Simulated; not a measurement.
## Geometry relaxation of C$_{9}$H (part 1 of 5)

- system: C$_{9}$H (slab, 10 atoms in the cell)
- method: DFT PBEsol, scalar-relativistic, plane waves, PAW, spin-polarised

The structure derives from an entry of the Crystallography Open Database. The input holds or restrains some coordinates. Forces given for the steps count only the free coordinates. It belongs to a series of runs on one base structure; here: CH put at a top C site.

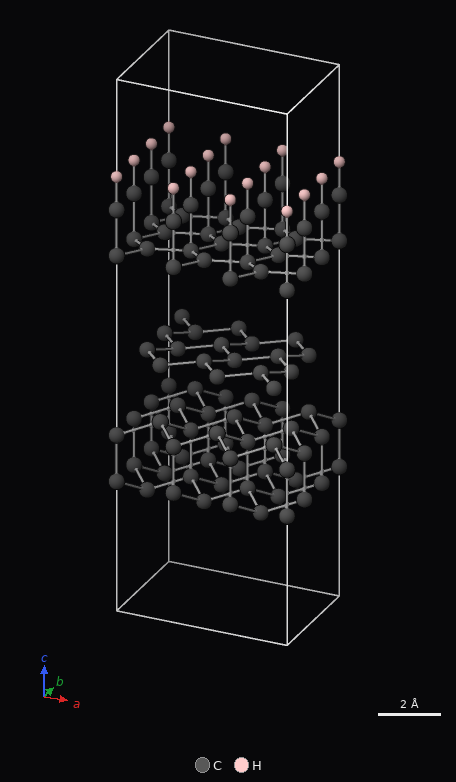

*The starting structure (ball-and-stick view of the 3 × 3 repeat of the cell, with the vacuum cut short, seen slightly off an axis). An atom can appear more than once, as a periodic image.*

## Input
```yaml
crystal:
  lattice:
    - [2.5129226041, 0.0, 0.0]
    - [-1.2564613021, 2.1762548129, 0.0]
    - [0.0, 0.0, 26.7683263218]
  atoms:
    - { symbol: C, position: [0.3333333333, 0.6666666667, 0.3175394642] }
    - { symbol: C, position: [0.0, 0.0, 0.3367019689] }
    - { symbol: C, position: [0.0, 0.0, 0.394189483] }
    - { symbol: C, position: [0.6666666667, 0.3333333333, 0.4133519877] }
    - { symbol: C, position: [0.6666666667, 0.3333333333, 0.4833106295] }
    - { symbol: C, position: [0.3333333333, 0.6666666667, 0.4910615016] }
    - { symbol: C, position: [0.3333333333, 0.6666666667, 0.6162635695] }
    - { symbol: C, position: [0.0, 0.0, 0.6163452149] }
    - { symbol: C, position: [0.0, 0.0, 0.6731287426], spin: 1.0 }
    - { symbol: H, position: [0.0, 0.0, 0.7142220851] }
basis:
  ecutwfc: 420
kpoints:
  mp_grid: { grid: [12, 12, 1] }
hamiltonian:
  xc: pbesol
scf:
  occupations: { method: gaussian, width: 0.05 }
output:
  forces: true
  eigenvalues: true
  populations: true
  write_density: true
  write_potential: true
  elf: true
  volumetric_format: npy
magnetization:
  spin_polarized: true
relax:
  adjacent_minimum: "off"
  f_tol: 0.03
  max_steps: 70
  constraints: [{ sites: [0, 1, 2, 3] }]
efield:
  axis: 3
  dipole_correction: true
  ramp_width: 0.04
```

Run on 2 threads of Intel Xeon @ 2.90GHz (Ice Lake), 16 GiB of memory available, shared host.

Launched with:
```bash
dft run input.yaml --threads 2 --pin off --max-ram 5120MiB --backend cpu --events-out ev --progress --plain --runs-dir out
```

## Log
```
Engine: dft, x86_64-unknown-linux-gnu
Pseudopotentials: kind: paw
Pseudopotential: C, paw, valence charge 4, recommended cutoff 420 eV (normal), C.paw
Pseudopotential: H, paw, valence charge 1, recommended cutoff 420 eV (normal), H.paw
Functional definition: PBEsol
  exchange = pbesol_x
  correlation = pbesol_c
Crystal: 10 atoms, lattice volume = 146.390 Å³
Basis set: ecut = 420 eV, 2867 PW (Γ), exchange–correlation on 36×36×360 points (8 copies of the dense FFT grid, shifted against one another)
Bands: 29, of which v1, the nominal top of the filled ones, is band 19 counted from 1 (18 counted from 0)
Symmetry: 6 space group operations
k-points: 19 of 144 (time reversal used)
Non-local potential: C, projectors of the file, l = 0: 2, l = 1: 2, l = 2: 1
Non-local potential: H, projectors of the file, l = 0: 2, l = 1: 1
PAW form: soft (Blöchl's): semilocal exchange-correlation on the pseudo side does not see the compensation charge
PAW frozen core: C, regenerated for the run's functional, and the local potential with it (the file was generated under x = pbe(κ = 0.804, μ = 0.2195149727645171), c = pbe(β = 0.06672455060314922))
PAW one-centre angular grid: C, 110 points (default); XC on 64 Gauss nodes
PAW one-centre angular grid: H, 110 points (default); XC on 64 Gauss nodes
Starting moments: Σ|m| = 1 μB on 1 of 10 sites
Initial wavefunctions: pseudopotential atomic-orbital guess
Functional: x = pbesol(κ = 0.804, μ = 0.12345679012345678), c = pbesol(β = 0.046)
```

The PBEsol relaxation behind this (10 atoms in its input) took 4.5 min (wall time) on 2 threads of Intel Xeon Platinum 8375C (Ice Lake). The machine was shared, so the time is rough. The program was a development build.
